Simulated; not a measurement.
## ZnO2: single-point calculation

ZnO2 (R-3, 12 atoms in the cell), computed with DFT PBEsol, scalar-relativistic, plane waves, PAW, PAW set soft_1, no spin polarisation.

The structure derives from a Materials Project entry. Figures and captions count atoms from 1; the log counts them from 0 in places.

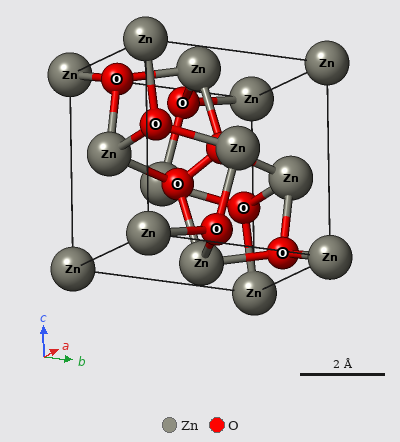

The structure (ball-and-stick view of the cell of the calculation, seen at an oblique angle). Near neighbours in the crystal (not all of them lie inside the picture): Zn has 6 O at 2.03 to 2.09 Å; O has 1 O at 1.39 to 1.47 Å and 3 Zn at 2.03 to 2.09 Å.

## Input file
```yaml
crystal:
  lattice:
    - [4.782245585, -0.0957717402, -0.0957717402]
    - [-0.0957717402, 4.782245585, -0.0957717402]
    - [-0.0957717402, -0.0957717402, 4.782245585]
  atoms:
    - { symbol: Zn, position: [0.0, 0.5, 0.5] }
    - { symbol: Zn, position: [0.5, 0.5, 0.0] }
    - { symbol: Zn, position: [0.5, 0.0, 0.5] }
    - { symbol: Zn, position: [0.0, 0.0, 0.0] }
    - { symbol: O, position: [0.4125424087, 0.0874575913, 0.9125424087] }
    - { symbol: O, position: [0.0874575913, 0.9125424087, 0.4125424087] }
    - { symbol: O, position: [0.9125424087, 0.4125424087, 0.0874575913] }
    - { symbol: O, position: [0.5874575913, 0.5874575913, 0.5874575913] }
    - { symbol: O, position: [0.4125424087, 0.4125424087, 0.4125424087] }
    - { symbol: O, position: [0.0874575913, 0.5874575913, 0.9125424087] }
    - { symbol: O, position: [0.9125424087, 0.0874575913, 0.5874575913] }
    - { symbol: O, position: [0.5874575913, 0.9125424087, 0.0874575913] }
basis:
  ecutwfc: 520.0
kpoints:
  mp_grid: { grid: [6, 6, 6] }
hamiltonian:
  xc: pbesol
  pseudopotentials: { kind: paw, paw: { folder: soft_1 } }
scf:
  occupations: { method: gaussian, width: 0.05 }
output:
  forces: true
  stress: true
  eigenvalues: true
  write_density: true
  write_potential: true
  elf: true
  volumetric_format: npy
```

Run on 4 threads of Arm Neoverse N1, 98 GiB of memory available, shared host.

Run as:
```bash
dft run input.yaml --threads 4 --pin off --max-ram 8192MiB --backend cpu --events-out ev --progress --plain --runs-dir out
```

## Output
```
Warning: [file] the record states the generating functional pbe (its physics header spells it `PBE`), which answers neither for hamiltonian.xc's functional nor for the pbesol family's — results may be inconsistent (PPs are generated against a specific XC)
Warning: [file] the record states the generating functional pbe (its physics header spells it `PBE`), which answers neither for hamiltonian.xc's functional nor for the pbesol family's — results may be inconsistent (PPs are generated against a specific XC)
Engine: dft, aarch64-unknown-linux-gnu
Pseudopotentials: kind: paw
Pseudopotential: Zn, paw, valence charge 12, recommended cutoff 420 eV (normal), [file]
Pseudopotential: O, paw, valence charge 6, recommended cutoff 420 eV (normal), [file]
Functional definition: PBEsol
  exchange = pbesol_x
  correlation = pbesol_c
Crystal: 12 atoms, lattice volume = 109.236 Å³
Basis set: ecut = 520 eV, 2925 PW (Γ), exchange–correlation on 72×72×72 points (8 copies of the dense FFT grid, shifted against one another)
Bands: 60, of which v1, the nominal top of the filled ones, is band 48 counted from 1 (47 counted from 0)
Symmetry: 6 space group operations
Space group: R-3 (ITA 148), of the structure as read, at distance tolerance 4.8e-5 Å
k-points: 40 of 216
Non-local potential: Zn, projectors of the file, l = 0: 2, l = 1: 2, l = 2: 3, l = 3: 1
Non-local potential: O, projectors of the file, l = 0: 2, l = 1: 2, l = 2: 1
PAW form: soft (Blöchl's): semilocal exchange-correlation on the pseudo side does not see the compensation charge
PAW frozen core: Zn, regenerated for the run's functional, and the local potential with it (the file was generated under x = pbe(κ = 0.804, μ = 0.2195149727645171), c = pbe(β = 0.06672455060314922))
PAW frozen core: O, regenerated for the run's functional, and the local potential with it (the file was generated under x = pbe(κ = 0.804, μ = 0.2195149727645171), c = pbe(β = 0.06672455060314922))
PAW one-centre angular grid: Zn, 590 points (default); XC on 64 Gauss nodes
PAW one-centre angular grid: O, 110 points (default); XC on 64 Gauss nodes
Initial density: superposition of atomic densities (chi_scale 0.1, normalization cell, long waves kept (reshape's long-wave potential 0.00 eV rms))
Initial wavefunctions: pseudopotential atomic-orbital guess
Functional: x = pbesol(κ = 0.804, μ = 0.12345679012345678), c = pbesol(β = 0.046)
SCF iter   1: F=—  HF=-17607.288091 eV  |F-HF|=—  |Δ(HF+E_count)|=         —  Δρ=1.84e-1  dr2=2.18e1  ethr=3.10e-3  ⟨swp⟩=6.4  Hψ=9836  notcnv=0  defer=24
preconditioner: auto → Resta (q_TF=auto, 2.670 Å⁻¹)  ε∞=6.0  [insulator: Δε(μ)=2.556 eV  Ē_g=15.575 eV  σ=0.050 eV  W_gap=1.00  n_scr=32 (ndim 8)  ℏωp=34.8 eV  f_vac=0.000  D(μ)=0.00/eV (n_scr^D=0)  ε∞_Penn≈6.0]
SCF iter   2: F=—  HF=-17600.649908 eV  |F-HF|=—  |Δ(HF+E_count)|=    6.64e0  Δρ=6.57e-2  dr2=2.85e0  ethr=3.10e-3  ⟨swp⟩=4.0  Hψ=6194  notcnv=0  defer=224
SCF iter   3: F=—  HF=-17599.309494 eV  |F-HF|=—  |Δ(HF+E_count)|=    1.34e0  Δρ=3.09e-2  dr2=7.76e-1  ethr=2.97e-3  ⟨swp⟩=2.0  Hψ=4464  notcnv=0  defer=232
SCF iter   4: F=—  HF=-17599.115324 eV  |F-HF|=—  |Δ(HF+E_count)|=   1.94e-1  Δρ=1.44e-2  dr2=8.04e-2  ethr=8.08e-4  ⟨swp⟩=3.0  Hψ=4138  notcnv=0  defer=232
SCF iter   5: F=—  HF=-17599.172436 eV  |F-HF|=—  |Δ(HF+E_count)|=   5.71e-2  Δρ=3.16e-3  dr2=7.13e-3  ethr=8.37e-5  ⟨swp⟩=2.2  Hψ=4522  notcnv=0  defer=240
SCF iter   6: F=—  HF=-17599.170016 eV  |F-HF|=—  |Δ(HF+E_count)|=   2.42e-3  Δρ=1.09e-3  dr2=7.12e-4  ethr=7.43e-6  ⟨swp⟩=2.2  Hψ=3926  notcnv=0  defer=240
SCF iter   7: F=—  HF=-17599.170297 eV  |F-HF|=—  |Δ(HF+E_count)|=   2.82e-4  Δρ=2.65e-4  dr2=6.26e-5  ethr=7.42e-7  ⟨swp⟩=2.6  Hψ=4084  notcnv=0  defer=240
SCF iter   8: F=—  HF=-17599.170219 eV  |F-HF|=—  |Δ(HF+E_count)|=   7.85e-5  Δρ=2.53e-4  dr2=3.28e-5  ethr=6.52e-8  ⟨swp⟩=2.0  Hψ=3755  notcnv=0  defer=240
SCF iter   9: F=—  HF=-17599.170196 eV  |F-HF|=—  |Δ(HF+E_count)|=   2.30e-5  Δρ=3.26e-5  dr2=6.54e-7  ethr=3.41e-8  ⟨swp⟩=2.0  Hψ=3681  notcnv=0  defer=240
SCF iter  10: F=-17599.170196 eV  HF=-17599.170196 eV  |F-HF|=1.30e-8  |Δ(HF+E_count)|=   4.23e-7  Δρ=5.36e-6  dr2=2.83e-8  ethr=1.04e-10  ⟨swp⟩=17.9  Hψ=19981  notcnv=0
SCF 1 converged in 10 iterations: F = -17599.170196 eV  dr2 = 2.83e-8
  greatest PAW one-centre occupation: 0.995 electrons in one spin orbital (limit 2), on the Zn atom at site 1 (counted from 0), in its partial waves of l = 2
```

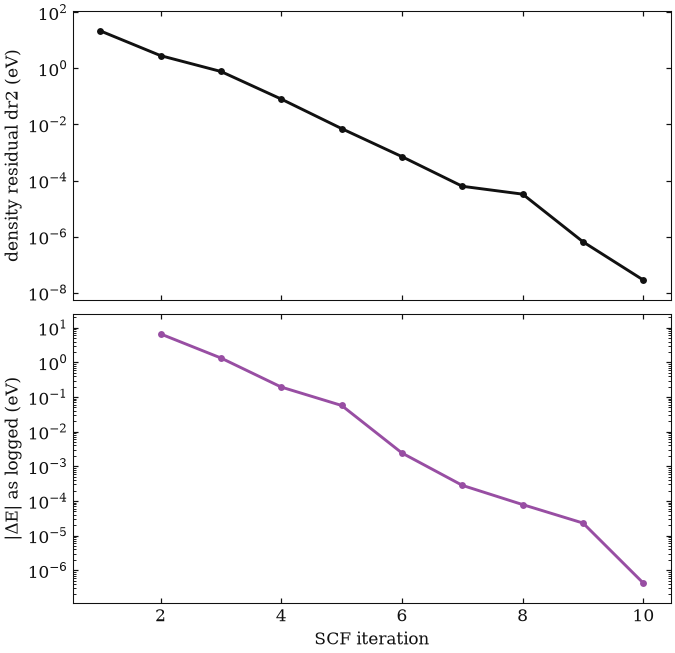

Convergence of the self-consistent field: density residual dr2 and size of the energy change against the SCF iteration. The residual falls at every step.

```
SCF converged after 10 iterations
Free energy (F): -17599.170196 eV
Harris-Foulkes:  -17599.170196 eV  (|F-HF|=1.30e-8)
Internal energy: -17599.170196 eV  (E = F + TS)
E sigma→0 (E₀):  -17599.170196 eV
Fermi energy:    10.966757 eV
--- Per-component energies (eV) ---
  E_band       = 220.758148
  E_kinetic    = 1930.532586
  E_local      = -9200.377028  (includes V_loc(G=0)·N_el)
  E_nonlocal   = 3741.884201
  E_hartree    = 3359.977922
  E_xc         = -871.436053
  E_vxc        = -924.749707  (∫ρ·V_xc dr)
  E_paw        = -8708.526402  (= ΣΔE_a)
  E_vpaw       = -2046.486276  (= ΣTr[D̂ρ^β])
  E_aug_tail   = 0.002009  (compensation charges beyond the density's cutoff)
  E_ewald      = -7854.699158
  E_core_change = 3.471727  (= ΣΔE_core)
  E_smearing   = -0.000000  (= −TS)
  E_closure    = 0.000000  (closes the sum)
  Σ components = -17599.170196   (vs F -17599.170196, Δ=0.00e0)
--- Forces (eV/Å), atoms counted from 1 ---
  atom   1  Zn    -0.00000000    -0.00000000     0.00000000
  atom   2  Zn     0.00000000     0.00000000     0.00000000
  atom   3  Zn     0.00000000     0.00000000     0.00000000
  atom   4  Zn     0.00000000     0.00000000     0.00000000
  atom   5  O     -0.06849461    -0.32943859    -0.04771194
  atom   6  O     -0.32943859    -0.04771194    -0.06849461
  atom   7  O     -0.04771194    -0.06849461    -0.32943859
  atom   8  O      1.30610667     1.30610667     1.30610667
  atom   9  O     -1.30610667    -1.30610667    -1.30610667
  atom  10  O      0.04771194     0.06849461     0.32943859
  atom  11  O      0.32943859     0.04771194     0.06849461
  atom  12  O      0.06849461     0.32943859     0.04771194
  max |Σ_I F_I| component: 2.91e-16 eV/Å
--- Stress (GPa, compression-positive) ---
       10.752503       4.951186       4.951187
        4.951187      10.752503       4.951186
        4.951186       4.951187      10.752503
  P = ⅓ Tr σ = 10.7525 GPa (107.525 kbar)
--- Band table (eV; the first three rows and the last of 40) ---
  k-point 0: bands = ["-13.6988", "-12.9615", "-12.5311", "-12.5311", "-6.6065", "-6.6065", "-6.3879", "-5.6539", "1.4049", "1.4049", "1.4423", "1.6113", "2.4150", "2.4150", "2.5662", "3.3952", "3.3952", "3.4414", "3.4414", "3.4446", "3.6035", "3.6035", "4.2373", "4.2835", "4.2835", "4.2937", "4.2987", "4.2987", "4.4318", "4.4318", "4.5047", "4.5215", "4.5215", "4.5588", "4.5588", "4.5892", "4.7389", "4.7496", "4.8572", "4.8572", "6.4626", "6.6106", "6.6106", "9.5051", "9.5051", "9.5139", "9.9091", "9.9091", "12.9053", "12.9053", "13.0055", "13.0316", "14.6153", "17.0703", "17.2777", "17.2777", "20.0424", "20.0424", "20.2133", "21.0039"]
  k-point 1: bands = ["-13.6558", "-12.9615", "-12.5671", "-12.5224", "-6.6200", "-6.6056", "-6.4104", "-5.6867", "1.3019", "1.3289", "1.4110", "1.5626", "2.3596", "2.4592", "2.5809", "2.9619", "3.2734", "3.3855", "3.4604", "3.5442", "3.6067", "3.6997", "3.8769", "4.1086", "4.2617", "4.2846", "4.3066", "4.4838", "4.5004", "4.5321", "4.5510", "4.5658", "4.5734", "4.6112", "4.6365", "4.7616", "4.8838", "4.9777", "5.0385", "5.2708", "6.4779", "6.7244", "6.8083", "9.3257", "9.3654", "9.5004", "9.6215", "9.8785", "12.3588", "12.8443", "12.9813", "13.6574", "14.7087", "16.9188", "17.1585", "17.2113", "19.9157", "20.0417", "20.1065", "20.2897"]
  k-point 2: bands = ["-13.5555", "-12.9713", "-12.6436", "-12.5047", "-6.6472", "-6.5953", "-6.4643", "-5.7495", "1.0598", "1.1288", "1.3725", "1.5128", "2.2838", "2.5033", "2.6514", "2.7399", "3.1288", "3.2676", "3.3372", "3.4664", "3.6165", "3.8105", "3.8707", "3.9439", "4.2554", "4.2912", "4.3264", "4.4487", "4.4904", "4.5525", "4.5629", "4.6184", "4.6764", "4.6832", "4.7913", "4.8053", "5.1358", "5.2091", "5.5713", "6.1839", "6.4130", "7.3103", "7.4300", "8.6214", "8.9177", "9.0517", "9.4998", "9.8072", "12.1290", "12.6430", "12.9427", "13.9764", "15.1139", "16.4186", "16.9427", "17.0815", "19.3147", "19.9073", "20.1079", "20.2623"]
  k-point 39: bands = ["-13.3805", "-12.7039", "-12.7039", "-12.6037", "-6.8441", "-6.8441", "-6.8156", "-6.0412", "1.2477", "1.3272", "1.3272", "1.4623", "2.2275", "2.2799", "2.2799", "2.3517", "2.4725", "2.4725", "2.5763", "2.5763", "4.3514", "4.3514", "4.3918", "4.3918", "4.4123", "4.4598", "4.4598", "4.4771", "4.5301", "4.5825", "4.5825", "4.6044", "5.6368", "5.6368", "5.6519", "5.7573", "7.0207", "7.0207", "7.0449", "7.0449", "7.0466", "7.1863", "7.1863", "7.2142", "7.4176", "7.4176", "7.8614", "7.8614", "13.1965", "13.1965", "13.3158", "14.8271", "16.3799", "16.6328", "16.7288", "16.7288", "16.9194", "17.0454", "17.1006", "17.1006"]
```

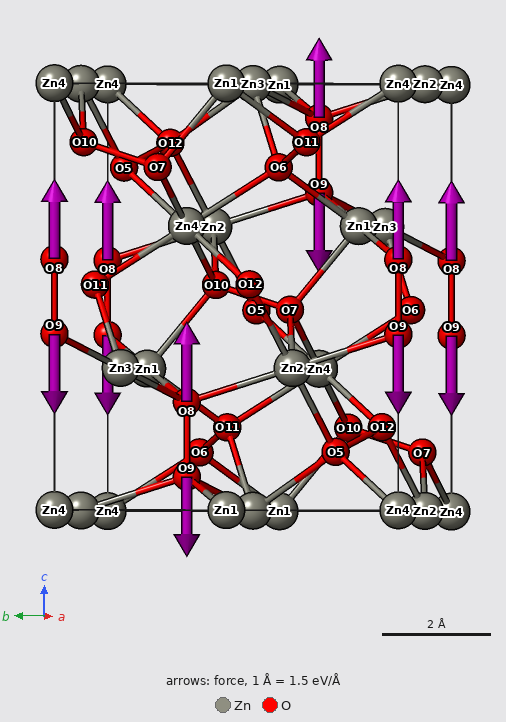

Forces on the atoms as pink arrows (ball-and-stick view of the cell 3 times as large as that of the calculation, set on its symmetry axes, seen at an oblique angle; atoms are numbered from 1 in the order of the input). The largest act on O8, O9 (2.26 eV/Å). The geometry is not a stationary point of this energy.

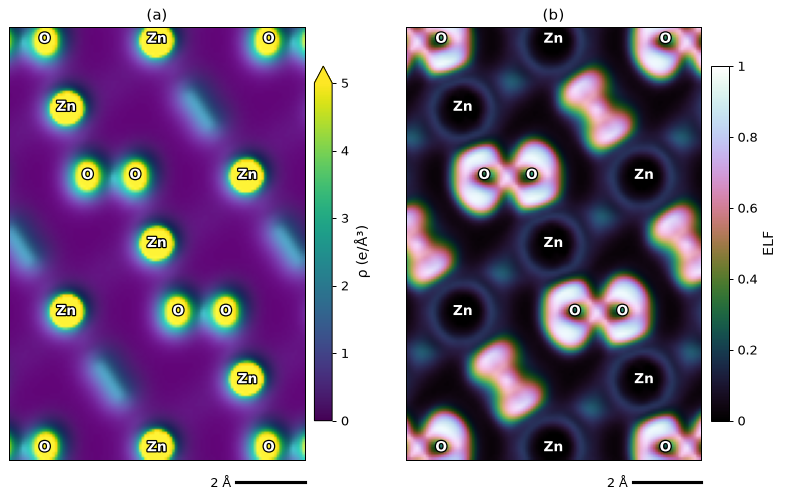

(a) valence electron density; (b) electron localisation function on the (110) plane of the conventional cell. Atoms in the plane: Zn and O. O–O (1.39 Å): ρ at the midpoint is about 2.2 e/Å³; the ELF peaks at about 0.75 between the atoms, which marks localised, shared-pair bonding. Zn–O (2.09 Å): ρ is about 0.48 e/Å³ halfway; the ELF is about 0.20 at the midpoint. Away from the nuclei the density in this plane falls to 0.05 e/Å³ at its lowest. In a PAW calculation such maps are meaningful between the atoms, not at the nuclei.

## Key numbers

- outcome: converged
- space group (tolerance 0.01 Å): R-3 (148)
- electrons treated: 96
- free energy: −17599.1702 eV
- Fermi energy: 10.967 eV
- gap on the k-point mesh: 2.12 eV
- pressure: 10.75 GPa
- largest force (length of the vector): 2.262 eV/Å
- wall time: 17 s (CPU time 66 s)
- peak memory: 0.66 GiB

## Notes

The program warns: the PAW datasets were made with another functional. The cell is under a pressure of 10.8 GPa at this level, so it is not at its equilibrium volume.
